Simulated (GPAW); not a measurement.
# The Ti L₃ absorption edge of Ti₃InC

Ti₃InC (space group Pm3̄m, No. 221); a = 4.236 Å. The nearest neighbours of the Ti atom in question are two C at 2.12 Å. GPAW gave the spectrum, with LDA and dipole transitions into the empty bands. One of the 10 atoms of the repeated cell carries a core hole, and the excited electron sits in the lowest empty state. The lines are broadened by a Gaussian of 0.9 eV full width that widens to 3.5 eV at 25 eV.

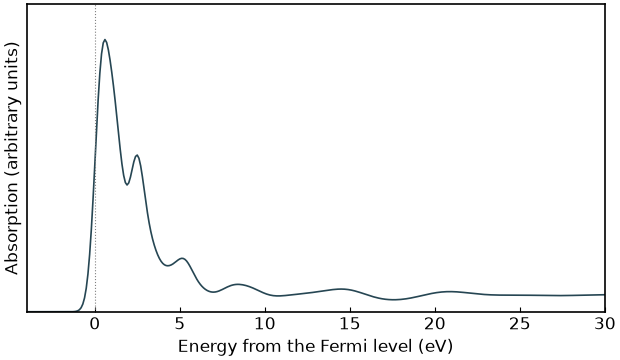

From a 2p level the dipole rule allows empty d and s states of the Ti atom; the d states dominate as a rule. The curve peaks 0.6 eV above the Fermi level, with others at 2.5 eV, 5.1 eV, 8.4 eV, 14.5 eV and 20.9 eV. It climbs through half its greatest height at 0.0 eV. The L₂ edge, which follows at higher energy, isn't included. The coupling between the 2p hole and the 3d electrons, which reshapes the L edges of such metals, is left out. The cell is small for a core hole: its images are 6.0 Å away. Whether Ti₃InC takes this structure at room conditions isn't tested here.

Values given without a source come from calculations.

What the underlying runs cost (GPAW, LDA, Ti3InC, k-mesh 6×6×6, cutoff 430 eV), all on 4 MPI ranks of Intel Xeon Platinum 8488C (Sapphire Rapids), shared host:

| run | atoms | spectrum's k-mesh | empty bands | core hole | wall time |
| --- | --- | --- | --- | --- | --- |
| SCF | 5 | – | – | – | 13 s |
| core-level spectrum | 10 | 7×7×7 | 123 | XCH | 3.3 min |
